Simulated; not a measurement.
# Formation energy of Cl_O in SiO₂

Cl on an O site (Cl_O) in SiO₂ (P3₂21), in a supercell of 72 atoms. The energies are PBE0 results of an electronic-structure code, at geometries from HSE06. Formation energies are given with chemical potentials of the pure elements. For O that is the O-rich limit. Other conditions shift all charge states alike, by an amount that depends on the compounds of Cl too. Each straight piece belongs to one charge state, whose charge is the slope; dots mark the transition levels.

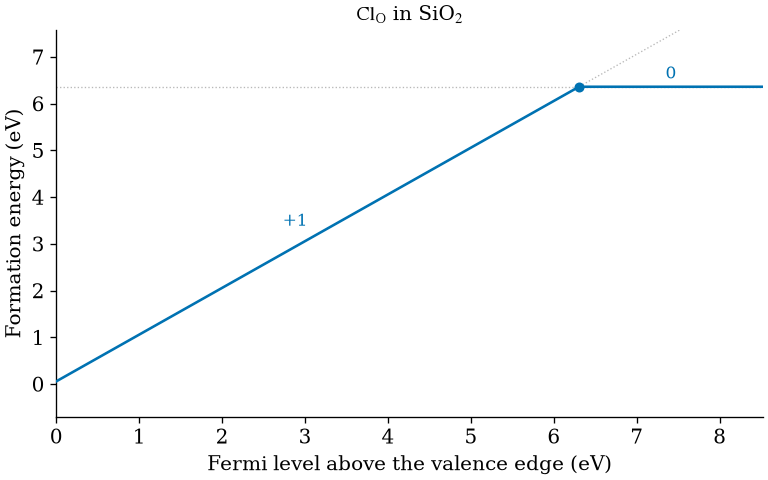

As the Fermi level rises through the gap, the lowest state goes +1 → 0. The transition level is ε(+1/0) = 6.30 eV, counted from the valence edge.

```
charge state  formation energy at the valence edge (eV)  at the conduction edge (eV)
          +1                                       0.06                         8.58
           0                                       6.36                         6.36
```

Charge states from +1 to 0 were run. Charged states carry corrections for the periodic images and the potential's zero, of up to 0.55 eV. The gap is 8.52 eV in PBE0. Cl is taken from the pure element. If one of its compounds is more stable under these conditions, the defect costs more, by the same amount in every charge state.

Values given without a source come from calculations.

Measured cost of this study's runs, whether or not they are used above, all on 8 threads of Arm Neoverse V1, shared host:

| run | level | formula | atoms | charge | k-mesh | cutoff | wall time |
| --- | --- | --- | --- | --- | --- | --- | --- |
| SCF, from a saved state | PBE0, spin-polarised | Si24ClO47 | 72 | 0 | 1×1×1 | 420 eV | 1.9 min |
| SCF, from a saved state | PBE0 | Si24ClO47 | 72 | +1 | 1×1×1 | 420 eV | 52 s |
| SCF and bands | PBE0 | SiO2 | 18 | 0 | 2×2×1 | 420 eV | 9.6 min |
| place-levels (post-processing) | PBE0 | Si24ClO47 | 72 | 0 | – | – | 0.17 s |

Each time is that of one step. Some steps read the files of earlier runs, which need not all be listed here.
